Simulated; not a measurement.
# Vibrational spectrum of crystalline LiCl

LiCl in the cubic space group Fm3̄m, with a = 5.035 Å. Frequencies computed with PBE+D3(BJ) in Quantum ESPRESSO and phonopy by finite displacements in a 3 × 3 × 3 supercell (a plane-wave cutoff of 612 eV and 6 × 6 × 6 k-points for the unit cell), at the computed lattice constants. The density of states is smoothed a little.

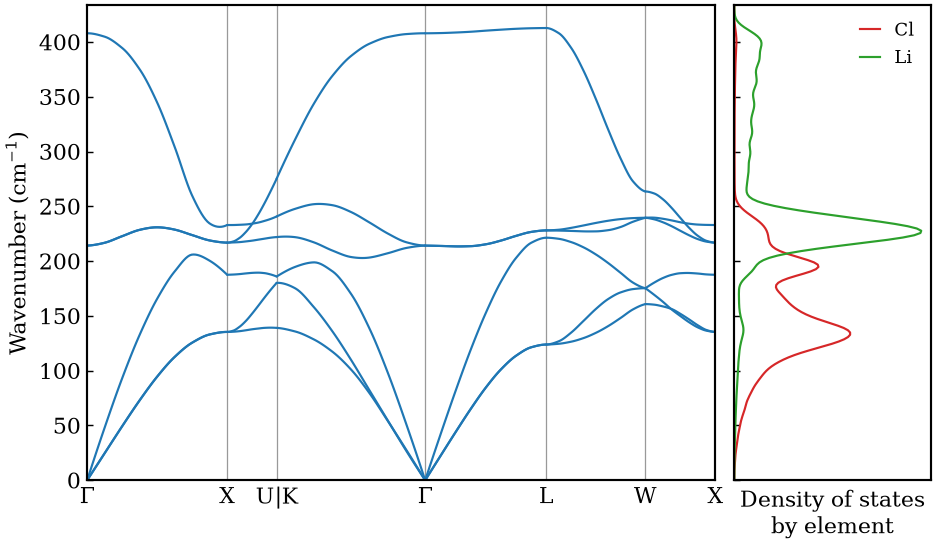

In the lowest 30 % of the frequency range Cl has 90 % of the density of states, in the highest quarter Li has 96 %. Along Γ–X, for example, the two lowest branches coincide: they are the transverse acoustic pair, which reaches 135 cm⁻¹ at X. With these modes the heat capacity at 300 K is 91 % of the Dulong–Petit value. The LO–TO splitting is included. It puts the highest mode at Γ, approached from X, at 408 cm⁻¹; without it all modes there would lie at 214 cm⁻¹ or below.

| point | frequencies (cm⁻¹) |
| --- | --- |
| Γ | 0.0 (3×), 214 (2×), 408 |
| X | 135 (2×), 188, 217 (2×), 233 |
| U, K | 139, 180, 186, 222, 241, 275 |
| L | 124 (2×), 221, 228 (2×), 413 |
| W | 161, 175 (2×), 240 (2×), 264 |

Measured cost of this study's runs, whether or not they are used above (PBE+D3(BJ), LiCl, cutoff 45 Ry), on shared hosts:

| program | run | atoms | k-mesh | supercell | hardware | runs | wall time |
| --- | --- | --- | --- | --- | --- | --- | --- |
| Quantum ESPRESSO's pw.x | SCF | 2 | 6×6×6 | – | 4 MPI ranks of Arm Neoverse V1 | 1 | 2.2 s |
| Quantum ESPRESSO's pw.x | cell relaxation | 2 | 8×8×8 | – | 4 MPI ranks of Arm Neoverse V1 | 1 | 14 s |
| Quantum ESPRESSO's pw.x | SCF | 2 | 8×8×8 | – | 4 MPI ranks of Arm Neoverse V1 | 1 | 3.1 s |
| Quantum ESPRESSO's d3hess.x | Hessian of the dispersion term | 2 | 8×8×8 | – | 1 thread of Arm Neoverse V1 | 1 | 1.9 s |
| Quantum ESPRESSO's ph.x | phonons by linear response | 2 | 8×8×8 | – | 4 MPI ranks of Arm Neoverse V1 | 1 | 36 s |
| Quantum ESPRESSO's pw.x | SCF | 54 in the unit cell | 2×2×2 | 3×3×3 | 2 MPI ranks of Arm Neoverse V1 | 2 | 21 min each |

Each time is that of one step. Some steps read the files of earlier runs, which need not all be listed here.

[This study's Quantum ESPRESSO runs used version 7.5.]
